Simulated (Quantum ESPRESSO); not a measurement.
# CaS (Oldhamite): from Born charge to LO-TO splitting

Wanted: the LO mode of CaS (Oldhamite) from the TO mode and the field response.

Calculated with Quantum ESPRESSO 7.5; DFT LDA, scalar-relativistic, plane waves, PseudoDojo stringent norm-conserving pseudopotentials.

The database entry behind the starting cell differs from later determinations by our own check (0.1 to 0.3 % short, probably kX units), so it need not match the best structure at ambient conditions.

## 1. The relaxed structure

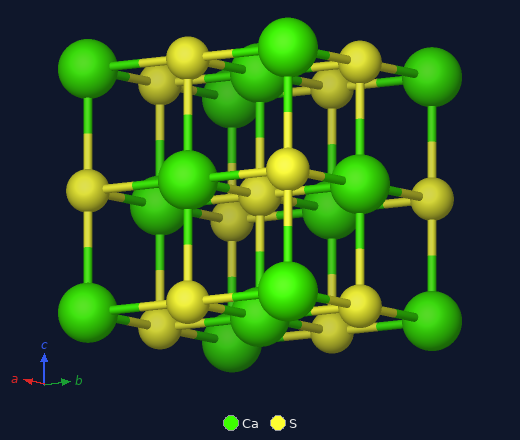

The starting structure, seen from a free direction (calcium green, sulfur yellow). This picture shows the conventional cell, with its axes. Some periodic images of atoms are drawn too.

This is the cell after its relaxation at this level of theory, not the database cell from which that began.

## 2. What the response run gave

A linear-response run on the relaxed cell, with the response to an electric field; only its zone-centre results are used. Cutoff 72 Ry, k mesh 8×8×8.

The program printed:

```text
[banners, grids, parts of the stress and lines that vanish by symmetry left out]
Program PHONON v.7.5
     Reading xml data from directory:

[...]
Exchange-correlation= PW
                           (   1   4   0   0   0   0   0)
[...]
(   8 q-points):
[...]
kinetic-energy cut-off    =      72.0000  Ry
     charge density cut-off    =     288.0000  Ry
     convergence threshold     =      1.0E-18
[...]
Exchange-correlation= PW
                           (   1   4   0   0   0   0   0)
[...]
q = (   0.0000000   0.0000000   0.0000000 )
     49 Sym.Ops. (with q -> -q+G )
     G cutoff =  402.9895  (  23973 G-vectors)     FFT grid: ( 45, 45, 45)
     number of k points=    29
[...]
Mode symmetry, O_h (m-3m)  point group:
[...]
Dielectric constant
[...]
End of electric fields calculation
          Dielectric constant in cartesian axis
          (       5.424893993      -0.000000000      -0.000000000 )
          (      -0.000000000       5.424893993       0.000000000 )
          (      -0.000000000       0.000000000       5.424893993 )
          Effective charges (d Force / dE) in cartesian axis without acoustic sum rule applied (asr)
           atom    1  Ca    Mean Z*:        2.35704
      Ex  (        2.35704        0.00000        0.00000 )
      Ey  (        0.00000        2.35704       -0.00000 )
      Ez  (        0.00000       -0.00000        2.35704 )
           atom    2  S     Mean Z*:       -2.36082
      Ex  (       -2.36082        0.00000        0.00000 )
      Ey  (        0.00000       -2.36082       -0.00000 )
      Ez  (        0.00000       -0.00000       -2.36082 )
          Effective charges Sum: Mean:       -0.00378
[...]
Effective charges (d Force / dE) in cartesian axis with asr applied:
           atom    1  Ca    Mean Z*:        2.35893
[...]
atom    2  S     Mean Z*:       -2.35893
[...]
Representation #   1 modes #   1   2   3
[...]
End of self-consistent calculation
     Convergence has been achieved
     Representation #   2 modes #   4   5   6
[...]
End of self-consistent calculation
     Convergence has been achieved
[...]
Dielectric constant in cartesian axis
          (       5.424893993      -0.000000000      -0.000000000 )
          (      -0.000000000       5.424893993       0.000000000 )
          (      -0.000000000       0.000000000       5.424893993 )
          Effective charges (d Force / dE) in cartesian axis without acoustic sum rule applied (asr)
           atom    1  Ca    Mean Z*:        2.35704
[...]
Mode symmetry, C_s (m)     point group:
[...]
q = (    0.530330086  -0.176776695   0.530330086 )
[...]
Mode symmetry, C_s (m)     point group:
     freq (   1-   1) =        143.6  [cm-1]   --> A''
     freq (   2-   2) =        169.1  [cm-1]   --> A'
     freq (   3-   3) =        202.9  [cm-1]   --> A'
     freq (   4-   4) =        235.0  [cm-1]   --> A''
     freq (   5-   5) =        251.4  [cm-1]   --> A'
     freq (   6-   6) =        273.4  [cm-1]   --> A'
[...]
Mode symmetry, C_2v (mm2)  point group:
[...]
q = (    0.353553391   0.000000000   0.353553391 )
[...]
Mode symmetry, C_2v (mm2)  point group:
     freq (   1-   1) =        133.9  [cm-1]   --> B_2  D_4  S_4
     freq (   2-   2) =        169.8  [cm-1]   --> B_1  D_3  S_3
     freq (   3-   3) =        212.0  [cm-1]   --> B_1  D_3  S_3
     freq (   4-   4) =        227.7  [cm-1]   --> A_1  D_1  S_1
     freq (   5-   5) =        255.5  [cm-1]   --> B_2  D_4  S_4
     freq (   6-   6) =        281.9  [cm-1]   --> A_1  D_1  S_1
[...]
Mode symmetry, D_4h(4/mmm) point group:
[...]
Convergence has been achieved
[...]
Convergence has been achieved
[...]
Convergence has been achieved
[...]
Convergence has been achieved
[...]
q = (    0.000000000  -0.707106781   0.000000000 )
[...]
freq (    5) =       7.503315 [THz] =     250.283641 [cm-1]
     freq (    6) =       8.008156 [THz] =     267.123316 [cm-1]
[...]
Mode symmetry, D_4h(4/mmm) point group:
     freq (   1-   2) =        122.3  [cm-1]   --> E_u  X_5' M_5'
     freq (   3-   3) =        185.2  [cm-1]   --> A_2u X_4' M_4'
     freq (   4-   5) =        250.3  [cm-1]   --> E_u  X_5' M_5'
     freq (   6-   6) =        267.1  [cm-1]   --> A_2u X_4' M_4'
[...]
Mode symmetry, D_2d (-42m) point group:
[...]
Representation #   1 mode #   1
[...]
Convergence has been achieved
     Representation #   2 mode #   2
[...]
Convergence has been achieved
     Representation #   3 modes #   3   4
[...]
End of self-consistent calculation
     Convergence has been achieved
     Representation #   4 modes #   5   6
[...]
End of self-consistent calculation
     Convergence has been achieved
[...]
q = (   -0.353553391  -0.707106781   0.000000000 )
[...]
freq (    1) =       4.823342 [THz] =     160.889356 [cm-1]
     freq (    2) =       4.823342 [THz] =     160.889356 [cm-1]
     freq (    3) =       6.175128 [THz] =     205.980090 [cm-1]
     freq (    4) =       6.944500 [THz] =     231.643578 [cm-1]
     freq (    5) =       7.806617 [THz] =     260.400709 [cm-1]
     freq (    6) =       7.806617 [THz] =     260.400709 [cm-1]
[...]
Mode symmetry, D_2d (-42m) point group:
     freq (   1-   2) =        160.9  [cm-1]   --> E    X_5  W_3
     freq (   3-   3) =        206.0  [cm-1]   --> B_2  X_3  W_2
     freq (   4-   4) =        231.6  [cm-1]   --> A_1  X_1  W_1
     freq (   5-   6) =        260.4  [cm-1]   --> E    X_5  W_3

   JOB DONE.
```

```tsv
quantity	value
cell volume Ω (Å³)	43.021
mass of Ca (u)	40.078
mass of S (u)	32.060
Born charge of Ca, raw (e)	2.357
Born charge of S, raw (e)	-2.361
ε∞	5.425
ω(TO) after the sum rule (cm⁻¹)	242.6
```

## 3. The calculation

The charges must sum to zero over the cell; taking off their mean, -0.002 e, leaves Z* = 2.359 e on Ca. In the polar mode Ca moves against S, so the reduced mass is μ = 40.08 × 32.06 / 72.14 = 17.812 u.

A longitudinal wave builds up a field that adds to the restoring force: ω(LO)² = ω(TO)² + 4π Z*² / (μ Ω ε∞), in Hartree atomic units. With μ = 32469 electron masses and Ω = 290.32 bohr³ the second term is 1.3674e-06 Ha², or 65866 cm⁻² (1 Ha = 219474.6 cm⁻¹).

So ω(LO) = √(58845 + 65866) = 353.1 cm⁻¹, and by the Lyddane-Sachs-Teller relation ε₀ = ε∞ (ω(LO)/ω(TO))² = 11.50.

## 4. Check against the program

The analysis program adds the same non-analytic term to the full matrix, here for q along (1 0 0).

The program printed:

```text
[banner, memory and clock lines left out]
Program DYNMAT v.7.5

     Reading Dynamical Matrix from file x.dyn1
     ...Force constants read
     ...epsilon and Z* read

     Polarizability (A^3 units)
     multiply by 0.404046 for Clausius-Mossotti correction
        15.148616   -0.000000   -0.000000
        -0.000000   15.148616    0.000000
        -0.000000    0.000000   15.148616

     IR activities are in (D/A)^2/amu units

# mode   [cm-1]    [THz]      IR
    1     -0.00   -0.0000    0.0000
    2      0.00    0.0000    0.0000
    3      0.00    0.0000    0.0000
    4    242.58    7.2723    7.2076
    5    242.58    7.2723    7.2076
    6    353.15   10.5870    7.2076
```

ε₀ comes from the program's run without a direction of q.

```tsv
quantity	by hand	program
ω(LO) (cm⁻¹)	353.1	353.1
ε₀	11.50	11.50
```

## 5. Outcome

```
TO mode                    : 242.6 cm⁻¹
LO mode                    : 353.1 cm⁻¹
static dielectric constant : 11.50
```

The LO mode of CaS (Oldhamite) lies at 353 cm⁻¹, 111 cm⁻¹ above the TO mode; the formula meets the program within 0.1 cm⁻¹, as it must for a cubic crystal with one polar mode. ω(LO)² − ω(TO)² goes with Z*²/ε∞: an error of 5 % in ε∞ would move the LO mode by 4.5 cm⁻¹, and semilocal functionals tend to overestimate ε∞. These are harmonic values at zero temperature, at the volume of this functional, for the structure held cubic; stability elsewhere in the zone is no part of this calculation.

Measured cost of this study's runs, whether or not they are used above (LDA, CaS, 2 atoms, k-mesh 8×8×8, cutoff 72 Ry), on shared hosts:

| program | run | q-mesh | hardware | runs | wall time |
| --- | --- | --- | --- | --- | --- |
| Quantum ESPRESSO's pw.x | SCF | – | 4 MPI ranks of Arm Neoverse V2 | 1 | 7.9 s |
| Quantum ESPRESSO's ph.x | phonons by linear response | 4×4×4 | 4 MPI ranks of Arm Neoverse V2 | 1 | 46 min |
| Quantum ESPRESSO's dynmat.x | zone-centre modes, IR and Raman | – | 1 thread of Arm Neoverse V2 | 2 | 0.45 s each |

Each time is that of one step. Some steps read the files of earlier runs, which need not all be listed here.

[Host names and launcher messages were left out of these logs when they were recorded.]

[Logs are printed without paths, hosts, clocks, repeated set-up lines and the standing remarks that a program may print on its own settings, such as how far it seeks lower states.]

[Hosts, paths, dates, database ids (printed as entryN), source tags and the programs' standing remarks are cut or masked in the printed files.]
